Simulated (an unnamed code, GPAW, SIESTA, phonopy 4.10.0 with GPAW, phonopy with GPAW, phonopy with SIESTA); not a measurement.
**BaZrO3 (Pm-3m): frozen phonons in the unit cell**

Aim: the zone-centre modes of BaZrO3 (Pm-3m) from the forces on displaced atoms, in more than one program.

Main program and level: GPAW 26.7.0; DFT LDA, scalar-relativistic, plane waves, GPAW PAW setups (first level).

## Step 1: Starting point

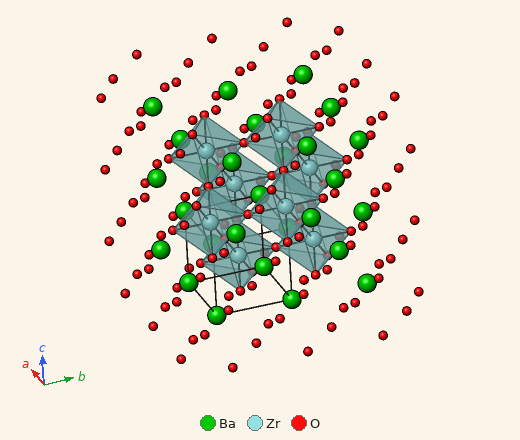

The starting structure, seen from a free direction (barium green, zirconium light teal, oxygen red). 2×2×2 cells are drawn. Some periodic images of atoms are drawn too.

## Step 2: A first look

A cheap run with smearing and empty bands tells whether the crystal has a gap, which sets the smearing width and the k meshes later on.

This step: DFT LDA, scalar-relativistic, plane waves, PAW (unnamed code).

Input file input.yaml:

```yaml
crystal:
  lattice:
    - [4.19134, 0.0, 0.0]
    - [0.0, 4.19134, 0.0]
    - [0.0, 0.0, 4.19134]
  atoms:
    - { symbol: Ba, position: [0.0, 0.0, 0.0] }
    - { symbol: Zr, position: [0.5, 0.5, 0.5] }
    - { symbol: O, position: [0.0, 0.5, 0.5] }
    - { symbol: O, position: [0.5, 0.0, 0.5] }
    - { symbol: O, position: [0.5, 0.5, 0.0] }
kpoints:
  mp_grid: { grid: [4, 4, 4] }
hamiltonian:
  xc: lda
scf:
  occupations: { method: gaussian, width: 0.1 }
output:
  forces: true
  stress: true
  eigenvalues: true
```

The run is started by

```bash
> dft run input.yaml --threads 4 --pin off --max-ram 9216MiB --backend cpu --events-out ev --progress --plain --runs-dir out
```

Numbers of over 12 decimals in the logs are rounded to 6 here.

The program printed:

```text
Engine: dft, x86_64-unknown-linux-gnu
Pseudopotentials: kind: paw
Pseudopotential: Ba, paw, valence charge 10, recommended cutoff 420 eV (normal), Ba.paw
Pseudopotential: Zr, paw, valence charge 12, recommended cutoff 420 eV (normal), Zr.paw
Pseudopotential: O, paw, valence charge 6, recommended cutoff 420 eV (normal), O.paw
Functional definition: SPW92
  exchange = slater_x
  correlation = pw_c
Crystal: 5 atoms, lattice volume = 73.631 Å³
Basis set: ecut = 420 eV, 1419 PW (Γ)
Bands: 25, of which v1, the nominal top of the filled ones, is band 20 counted from 1 (19 counted from 0)
Symmetry: 48 space group operations
Space group: Pm-3m (ITA 221), of the structure as read, at distance tolerance 4.2e-5 Å
k-points: 10 of 64
Non-local potential: Ba, projectors of the file, l = 0: 3, l = 1: 2, l = 2: 2, l = 3: 2
Non-local potential: Zr, projectors of the file, l = 0: 3, l = 1: 2, l = 2: 2, l = 3: 2
[...]
--- Forces (eV/Å), atoms counted from 1 ---
  atom   1  Ba     0.00000000     0.00000000     0.00000000
  atom   2  Zr     0.00000000    -0.00000000     0.00000000
  atom   3  O      0.00000000     0.00000000     0.00000000
  atom   4  O      0.00000000    -0.00000000     0.00000000
  atom   5  O      0.00000000    -0.00000000     0.00000000
  max |Σ_I F_I| component: 4.02e-29 eV/Å
--- Stress (GPa, compression-positive) ---
       -5.151245       0.000000      -0.000000
        0.000000      -5.151245       0.000000
        0.000000       0.000000      -5.151245
  P = ⅓ Tr σ = -5.1512 GPa (-51.512 kbar)
--- Band table (eV; the first three rows and the last of 10) ---
  k-point 0: bands = [... 16 lower, 8.4309, 9.2545, 9.2545, 9.2545, 12.5712, 12.5712, 12.5712, 14.0687, ... 1 higher]
  k-point 1: bands = [... 16 lower, 8.0685, 8.1756, 9.1049, 9.1049, 12.7418, 13.7849, 13.7849, 14.9266, ... 1 higher]
  k-point 2: bands = [... 16 lower, 7.6957, 7.7628, 9.0217, 9.0217, 12.9421, 15.1113, 15.1113, 15.8737, ... 1 higher]
  k-point 9: bands = [... 16 lower, 6.9334, 9.4472, 9.4472, 9.4472, 15.4563, 15.4563, 15.4563, 16.4104, ... 1 higher]
[key lines of the parts left out:]
SCF converged after 6 iterations
Free energy (F): -11532.342736 eV
Fermi energy:    11.009187 eV
```

Wall time 4.4 s (4 threads of AMD EPYC 9R45 (Zen 5), shared host); peak memory 0.47 GiB.

Numbers from this step:

- pressure: -5.151 GPa
- gap on the k-mesh: 3.124 eV
- volume per atom: 14.73 Å³

A gap of 3.1 eV opens on this mesh, so the crystal is taken as an insulator; the start stands at -5.2 GPa.

## Step 3: The level's own cell, GPAW LDA

A level has its own equilibrium cell, which is sought here; levels that aren't relaxed below take the first one's cell. Plane waves don't move with the atoms and converge with the cutoff; the PAW setups add fixed atomic parts.

This step: DFT LDA, scalar-relativistic, plane waves, GPAW PAW setups (GPAW 26.7.0).

Input file relax.py:

```python
import os
import numpy as np
from ase.io import read, write
from gpaw import GPAW, PW, FermiDirac
from ase.constraints import FixSymmetry
from ase.optimize import BFGS
from ase.filters import FrechetCellFilter

def calculator(label):
    return GPAW(mode=PW(850), xc='LDA', kpts={'size': (6, 6, 6), 'gamma': True}, occupations=FermiDirac(0.01),
                convergence={'forces': 1e-4, 'density': 1e-7}, maxiter=200, txt=label + '.txt')

atoms = read('POSCAR')
atoms.set_constraint(FixSymmetry(atoms, symprec=1e-3))
atoms.calc = calculator('relax')
opt = BFGS(FrechetCellFilter(atoms), trajectory='relax.traj')
if not opt.run(fmax=0.002, steps=80):
    raise RuntimeError('relaxation not converged')
print('cell', atoms.cell.cellpar().round(4), 'volume per atom', round(atoms.get_volume() / len(atoms), 4))
```

Input file POSCAR:

```
Ba Zr O 
 1.0000000000000000
     4.1913400000000003    0.0000000000000000    0.0000000000000000
     0.0000000000000000    4.1913400000000003    0.0000000000000000
     0.0000000000000000    0.0000000000000000    4.1913400000000003
 Ba  Zr  O  
   1   1   3
Direct
  0.0000000000000000  0.0000000000000000  0.0000000000000000
  0.5000000000000000  0.5000000000000000  0.5000000000000000
  0.0000000000000000  0.5000000000000000  0.5000000000000000
  0.5000000000000000  0.0000000000000000  0.5000000000000000
  0.5000000000000000  0.5000000000000000  0.0000000000000000
```

The run is started by

```bash
> mpirun -n 4 gpaw python relax.py
```

The program printed:

```text
[clock times left out]
Step          Energy          fmax
BFGS:    0      -45.531467        0.538191
BFGS:    1      -45.543030        0.472290
BFGS:    2      -45.580213        0.022190
BFGS:    3      -45.580308        0.000870
cell [ 4.1411  4.1411  4.1411 90.     90.     90.    ] volume per atom 14.2027
cell [ 4.1411  4.1411  4.1411 90.     90.     90.    ] volume per atom 14.2027
cell [ 4.1411  4.1411  4.1411 90.     90.     90.    ] volume per atom 14.2027
cell [ 4.1411  4.1411  4.1411 90.     90.     90.    ] volume per atom 14.2027
```

The steps of the relaxation:

```csv
step,energy less that of the first step (eV),volume (Å³)
1,0.0000,73.63
2,-0.0116,73.29
3,-0.0487,70.91
4,-0.0488,71.01
```

```csv
"conventional cell, symmetrised",before,after,change
a (Å),4.191,4.141,-1.2 %
b (Å),4.191,4.141,-1.2 %
c (Å),4.191,4.141,-1.2 %
volume (Å³/atom),14.73,14.20,-3.6 %
```

The relaxed structure:

```xyz
5
Lattice="4.1411 0.0000 0.0000 0.0000 4.1411 0.0000 0.0000 0.0000 4.1411" Properties=species:S:1:pos:R:3 pbc="T T T"
Ba    0.0000    0.0000    0.0000
Zr    2.0705    2.0705    2.0705
O     0.0000    2.0705    2.0705
O     2.0705    0.0000    2.0705
O     2.0705    2.0705    0.0000
```

Numbers from this step:

```yaml
volume_per_atom: 14.20 Å³
```

The cutoff is raised for this step, since the stress converges more slowly than the forces and a low one would shrink the cell.

## Step 4: Forces on displaced atoms, GPAW LDA (own cell)

At the zone centre all cells move alike, so single atoms of the unit cell are moved, by 0.02 Å along the few directions that symmetry leaves unlike.

Input file forces.py:

```python
import os
import numpy as np
from ase.io import read, write
from gpaw import GPAW, PW, FermiDirac
from glob import glob
from ase.parallel import parprint, world

def calculator(label):
    return GPAW(mode=PW(600), xc='LDA', kpts={'size': (6, 6, 6), 'gamma': True}, occupations=FermiDirac(0.01),
                convergence={'forces': 1e-4, 'density': 1e-7}, maxiter=200, txt=label + '.txt')

forces = []
for name in sorted(glob('POSCAR-*')):
    atoms = read(name, format='vasp')
    atoms.calc = calculator(name.replace('POSCAR', 'disp'))
    forces.append(atoms.get_forces())
    parprint(name, 'energy', round(atoms.get_potential_energy(), 6), 'eV  largest force', round(float(abs(forces[-1]).max()), 5), 'eV/A', flush=True)
if world.rank == 0:
    np.save('forces.npy', np.array(forces))
```

Input file POSCAR:

```
Ba Zr O 
 1.0000000000000000
     4.1410824999999987    0.0000000000000000    0.0000000000000000
     0.0000000000000000    4.1410824999999987    0.0000000000000000
     0.0000000000000000    0.0000000000000000    4.1410824999999987
 Ba  Zr  O  
   1   1   3
Direct
  0.0000000000000000  0.0000000000000000  0.0000000000000000
  0.5000000000000000  0.5000000000000000  0.5000000000000000
  0.0000000000000000  0.5000000000000000  0.5000000000000000
  0.5000000000000000  0.0000000000000000  0.5000000000000000
  0.5000000000000000  0.5000000000000000  0.0000000000000000
```

Input file displace.py:

```python
import phonopy
from phonopy.interface.calculator import read_crystal_structure, write_supercells_with_displacements

cell, info = read_crystal_structure('POSCAR', interface_mode='vasp')
ph = phonopy.Phonopy(cell, supercell_matrix=[1, 1, 1], primitive_matrix='P')
ph.generate_displacements(distance=0.02)
write_supercells_with_displacements('vasp', ph.supercell, ph.supercells_with_displacements)
ph.save('phonopy_disp.yaml')
print(len(ph.supercells_with_displacements), 'displaced supercells of', len(ph.supercell), 'atoms')
```

The run is started by

```bash
> python displace.py
> mpirun -n 4 gpaw python forces.py
```

The program printed:

```text
POSCAR-001 energy -45.315486 eV  largest force 0.0793 eV/A
POSCAR-002 energy -45.314592 eV  largest force 0.16925 eV/A
POSCAR-003 energy -45.31478 eV  largest force 0.17748 eV/A
```

Numbers from this step:

* net force left over, by displaced cell: 0, 0, 7.00e-5 eV/Å

The largest force components lie between 0.079 and 0.18 eV/Å. The forces are taken at 600 eV, well under the cutoff of the relaxation, so they carry a larger basis error.

## Step 5: Force constants by phonopy, GPAW LDA (own cell)

Forces over shifts give the constants, symmetry fills in the rest, and the drift of the forces is removed so that the acoustic modes vanish at Γ.

Input file phonons.py:

```python
import numpy as np
import phonopy

ph = phonopy.load('phonopy_disp.yaml', produce_fc=False, is_nac=False)
f = np.load('forces.npy')
ph.forces = f - f.mean(axis=1, keepdims=True)
ph.produce_force_constants()
ph.symmetrize_force_constants()
ph.run_qpoints([[0, 0, 0]])
print('THz', np.round(ph.qpoints.frequencies[0], 3))
ph.set_irreps([0, 0, 0], degeneracy_tolerance=0.05)
ph.show_irreps()
```

The run is started by

```bash
> python phonons.py
```

The program printed:

```text
THz [-0.    -0.    -0.     3.134  3.134  3.134  5.383  5.383  5.383  5.62
  5.62   5.62  15.033 15.033 15.033]

-------------------------------
  Irreducible representations
-------------------------------
q-point: [0. 0. 0.]
Point group: m-3m
Point group at q-point: m-3m

Original rotation matrices:

     1         2         3         4         5         6
 --------  --------  --------  --------  --------  --------
  1  0  0  -1  0  0   0 -1  0   0  1  0  -1  0  0   1  0  0
  0  1  0   0 -1  0   1  0  0  -1  0  0   0 -1  0   0  1  0
  0  0  1   0  0 -1   0  0  1   0  0 -1   0  0  1   0  0 -1

     7         8         9        10        11        12
 --------  --------  --------  --------  --------  --------
  0  1  0   0 -1  0   1  0  0  -1  0  0   0 -1  0   0  1  0
 -1  0  0   1  0  0   0 -1  0   0  1  0  -1  0  0   1  0  0
  0  0  1   0  0 -1   0  0 -1   0  0  1   0  0 -1   0  0  1

    13        14        15        16        17        18
 --------  --------  --------  --------  --------  --------
 -1  0  0   1  0  0   0  1  0   0 -1  0   0  0  1   0  0 -1
  0  1  0   0 -1  0   1  0  0  -1  0  0   1  0  0  -1  0  0
  0  0 -1   0  0  1   0  0 -1   0  0  1   0  1  0   0 -1  0

    19        20        21        22        23        24
 --------  --------  --------  --------  --------  --------
  0  0  1   0  0 -1   0  0  1   0  0 -1   0  0  1   0  0 -1
  0 -1  0   0  1  0  -1  0  0   1  0  0   0  1  0   0 -1  0
  1  0  0  -1  0  0   0 -1  0   0  1  0  -1  0  0   1  0  0

    25        26        27        28        29        30
 --------  --------  --------  --------  --------  --------
  0  0 -1   0  0  1   0  0 -1   0  0  1   0  0 -1   0  0  1
  1  0  0  -1  0  0   0 -1  0   0  1  0  -1  0  0   1  0  0
  0 -1  0   0  1  0  -1  0  0   1  0  0   0  1  0   0 -1  0

    31        32        33        34        35        36
 --------  --------  --------  --------  --------  --------
  0  0 -1   0  0  1   0  1  0   0 -1  0   1  0  0  -1  0  0
[...]
37        38        39        40        41        42
 --------  --------  --------  --------  --------  --------
[...]
43        44        45        46        47        48
 --------  --------  --------  --------  --------  --------
[...]
Transformation matrix:

 1.000  0.000  0.000
 0.000  1.000  0.000
 0.000  0.000  1.000

Rotation matrices after transformation matrix:

     E         i        C4        S4       C4^2       sgh
 --------  --------  --------  --------  --------  --------
[...]
C4        S4       C4^2       sgh       C2        sgd
 --------  --------  --------  --------  --------  --------
[...]
C4^2       sgh       C2        sgd       C3        S6
 --------  --------  --------  --------  --------  --------
[...]
C2        sgd       C3        S6        C4        S4
 --------  --------  --------  --------  --------  --------
[...]
C3        S6        C2        sgd       C3        S6
 --------  --------  --------  --------  --------  --------
[...]
C4        S4        C3        S6        C4        S4
 --------  --------  --------  --------  --------  --------
[...]
0  1  0   0 -1  0   0  0  1   0  0 -1   0  0  1   0  0 -1
  1  0  0  -1  0  0   1  0  0  -1  0  0   0 -1  0   0  1  0

    C3        S6        C2        sgd       C3        S6
 --------  --------  --------  --------  --------  --------
  0 -1  0   0  1  0  -1  0  0   1  0  0   0 -1  0   0  1  0
  0  0  1   0  0 -1   0  0  1   0  0 -1   0  0 -1   0  0  1
 -1  0  0   1  0  0   0  1  0   0 -1  0   1  0  0  -1  0  0

    C2        sgd       C3        S6        C4        S4
 --------  --------  --------  --------  --------  --------
 -1  0  0   1  0  0   0  1  0   0 -1  0   1  0  0  -1  0  0
  0  0 -1   0  0  1   0  0 -1   0  0  1   0  0 -1   0  0  1
  0 -1  0   0  1  0  -1  0  0   1  0  0   0  1  0   0 -1  0

Character table:

  1 (   0.000): T1u
    ( 3,   0.0) ( 3, 180.0) ( 1,   0.0) ( 1, 180.0) ( 1, 180.0) ( 1,   0.0)
    ( 1,   0.0) ( 1, 180.0) ( 1, 180.0) ( 1,   0.0) ( 1, 180.0) ( 1,   0.0)
    ( 1, 180.0) ( 1,   0.0) ( 1, 180.0) ( 1,   0.0) ( 0,   0.0) ( 0,   0.0)
    ( 1, 180.0) ( 1,   0.0) ( 0,   0.0) ( 0,   0.0) ( 1,   0.0) ( 1, 180.0)
    ( 0,   0.0) ( 0,   0.0) ( 1, 180.0) ( 1,   0.0) ( 0,   0.0) ( 0,   0.0)
    ( 1,   0.0) ( 1, 180.0) ( 0,   0.0) ( 0,   0.0) ( 1,   0.0) ( 1, 180.0)
    ( 0,   0.0) ( 0,   0.0) ( 1, 180.0) ( 1,   0.0) ( 0,   0.0) ( 0,   0.0)
    ( 1, 180.0) ( 1,   0.0) ( 0,   0.0) ( 0,   0.0) ( 1,   0.0) ( 1, 180.0)

  4 (   3.134): T1u
    ( 3,   0.0) ( 3, 180.0) ( 1,   0.0) ( 1, 180.0) ( 1, 180.0) ( 1,   0.0)
    ( 1,   0.0) ( 1, 180.0) ( 1, 180.0) ( 1,   0.0) ( 1, 180.0) ( 1,   0.0)
    ( 1, 180.0) ( 1,   0.0) ( 1, 180.0) ( 1,   0.0) ( 0,   0.0) ( 0,   0.0)
    ( 1, 180.0) ( 1,   0.0) ( 0,   0.0) ( 0,   0.0) ( 1,   0.0) ( 1, 180.0)
    ( 0,   0.0) ( 0,   0.0) ( 1, 180.0) ( 1,   0.0) ( 0,   0.0) ( 0,   0.0)
    ( 1,   0.0) ( 1, 180.0) ( 0,   0.0) ( 0,   0.0) ( 1,   0.0) ( 1, 180.0)
    ( 0,   0.0) ( 0,   0.0) ( 1, 180.0) ( 1,   0.0) ( 0,   0.0) ( 0,   0.0)
    ( 1, 180.0) ( 1,   0.0) ( 0,   0.0) ( 0,   0.0) ( 1,   0.0) ( 1, 180.0)

  7 (   5.383): T2u
[...]
10 (   5.620): T1u
[...]
13 (  15.033): T1u
    ( 3,   0.0) ( 3, 180.0) ( 1,   0.0) ( 1, 180.0) ( 1, 180.0) ( 1,   0.0)
    ( 1,   0.0) ( 1, 180.0) ( 1, 180.0) ( 1,   0.0) ( 1, 180.0) ( 1,   0.0)
    ( 1, 180.0) ( 1,   0.0) ( 1, 180.0) ( 1,   0.0) ( 0,   0.0) ( 0,   0.0)
    ( 1, 180.0) ( 1,   0.0) ( 0,   0.0) ( 0,   0.0) ( 1,   0.0) ( 1, 180.0)
    ( 0,   0.0) ( 0,   0.0) ( 1, 180.0) ( 1,   0.0) ( 0,   0.0) ( 0,   0.0)
    ( 1,   0.0) ( 1, 180.0) ( 0,   0.0) ( 0,   0.0) ( 1,   0.0) ( 1, 180.0)
    ( 0,   0.0) ( 0,   0.0) ( 1, 180.0) ( 1,   0.0) ( 0,   0.0) ( 0,   0.0)
    ( 1, 180.0) ( 1,   0.0) ( 0,   0.0) ( 0,   0.0) ( 1,   0.0) ( 1, 180.0)
```

Numbers from this step:

| Item | Value |
| --- | --- |
| highest optical zone-centre mode (no LO-TO term) | 501.4 cm⁻¹ |
| lowest optical zone-centre mode | 104.6 cm⁻¹ |

No LO-TO term; unit eigenvectors of the mass-weighted matrix. Modes at Γ, with each element's share of the kinetic energy:

```csv
mode,frequency (cm⁻¹),symmetry,Ba %,Zr %,O %
1,0.0,T1u,50,33,17
2,0.0,T1u,50,33,17
3,0.0,T1u,50,33,17
4,104.6,T1u,41,8,51
5,104.6,T1u,41,8,51
6,104.6,T1u,41,8,51
7,179.6,T2u,0,0,100
8,179.6,T2u,0,0,100
9,179.6,T2u,0,0,100
10,187.5,T1u,9,57,34
11,187.5,T1u,9,57,34
12,187.5,T1u,9,57,34
13,501.5,T1u,0,2,98
14,501.5,T1u,0,2,98
15,501.5,T1u,0,2,98
```

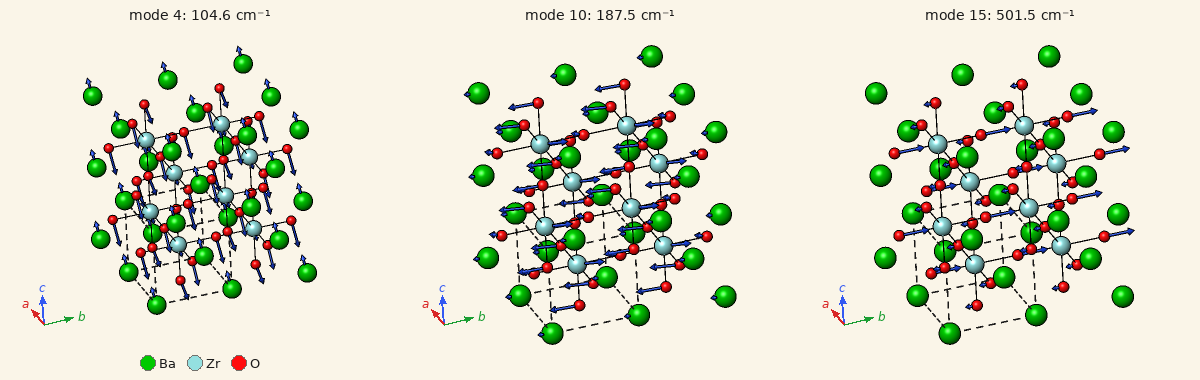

Displacement patterns of modes 4, 10 and 15 at Γ; arrows are exaggerated. 2×2×2 cells are drawn. Some periodic images of atoms are drawn too.

The lowest optical mode at Γ lies at 105 cm⁻¹.

## Step 6: Relaxing the cell, SIESTA LDA DZP

A level has its own equilibrium cell, which is sought here; levels that aren't relaxed below take the first one's cell. Strictly confined atomic orbitals (DZP) keep the basis small; forces then carry an error of the basis and a ripple from the real-space grid.

This step: DFT LDA, numerical atomic orbitals (DZP), PseudoDojo norm-conserving pseudopotentials converted to PSML (SIESTA 5.4.2).

Input file relax.py:

```python
import os
import numpy as np
from ase.io import read, write
from ase.units import Rydberg
from ase.calculators.siesta import Siesta
from ase.calculators.siesta.parameters import Species
from ase.constraints import FixSymmetry
from ase.optimize import BFGS
from ase.filters import FrechetCellFilter

def calculator(label):
    return Siesta(label='siesta', directory=label, command='mpirun -n 4 siesta < PREFIX.fdf > PREFIX.out', xc='PW92', basis_set='DZP',
                  energy_shift=0.005 * Rydberg, mesh_cutoff=800 * Rydberg, spin='non-polarized', pseudo_path=os.path.abspath('pseudo'), symlink_pseudos=True,
                  species=[Species(symbol=e, basis_set='DZP', pseudopotential=e + '.psml') for e in ['Ba', 'Zr', 'O']],
                  fdf_arguments={'kgrid.MonkhorstPack': ['6 0 0 0.0', '0 6 0 0.0', '0 0 6 0.0'], 'SCF.DM.Tolerance': 1e-6, 'MaxSCFIterations': 200, 'SCF.MustConverge': True,
                                 'ElectronicTemperature': '0.01 eV', 'SCF.Mixer.Weight': 0.2, 'SCF.Mixer.History': 8, 'Diag.ParallelOverK': True,
                                 'Grid.CellSampling': ['0.5 0.5 0.0', '0.5 0.0 0.5', '0.0 0.5 0.5']})

atoms = read('POSCAR')
atoms.set_constraint(FixSymmetry(atoms, symprec=1e-3))
atoms.calc = calculator('relax')
opt = BFGS(FrechetCellFilter(atoms), trajectory='relax.traj')
if not opt.run(fmax=0.002, steps=80):
    raise RuntimeError('relaxation not converged')
print('cell', atoms.cell.cellpar().round(4), 'volume per atom', round(atoms.get_volume() / len(atoms), 4))
```

POSCAR is that of step 4.

The run is started by

```bash
> python relax.py
```

The program printed:

```text
[clock times left out]
Step          Energy          fmax
BFGS:    0    -3500.822551        0.495709
BFGS:    1    -3500.832355        0.428176
BFGS:    2    -3500.861577        0.009518
BFGS:    3    -3500.861591        0.000552
cell [ 4.1852  4.1852  4.1852 90.     90.     90.    ] volume per atom 14.6616
```

Step by step:

```csv
step,energy less that of the first step (eV),volume (Å³)
1,0.0000,71.01
2,-0.0098,71.32
3,-0.0390,73.26
4,-0.0390,73.31
```

```csv
"conventional cell, symmetrised",before,after,change
a (Å),4.141,4.185,+1.1 %
b (Å),4.141,4.185,+1.1 %
c (Å),4.141,4.185,+1.1 %
volume (Å³/atom),14.20,14.66,+3.2 %
```

Final coordinates:

```cif
data_structure
_symmetry_space_group_name_H-M 'P 1'
_symmetry_Int_Tables_number 1
_cell_length_a 4.1852
_cell_length_b 4.1852
_cell_length_c 4.1852
_cell_angle_alpha 90.000
_cell_angle_beta 90.000
_cell_angle_gamma 90.000
_cell_volume 73.31
loop_
_atom_site_label
_atom_site_type_symbol
_atom_site_fract_x
_atom_site_fract_y
_atom_site_fract_z
_atom_site_occupancy
Ba1 Ba 0.00000 0.00000 0.00000 1
Zr2 Zr 0.50000 0.50000 0.50000 1
O3 O 0.00000 0.50000 0.50000 1
O4 O 0.50000 0.00000 0.50000 1
O5 O 0.50000 0.50000 0.00000 1
```

Numbers from this step:

| Item | Value |
| --- | --- |
| volume per atom | 14.66 Å³ |

Its volume is 3.2 % above that of the first level.

(Continued in part 2 of 2.)

[Host names and launcher messages were left out of these logs when they were recorded.]

[Logs are printed without paths, hosts, clocks, repeated set-up lines and the standing remarks that a program may print on its own settings, such as how far it seeks lower states.]

[Hosts, paths, dates, database ids (printed as entryN), source tags and the programs' standing remarks are cut or masked in the printed files.]
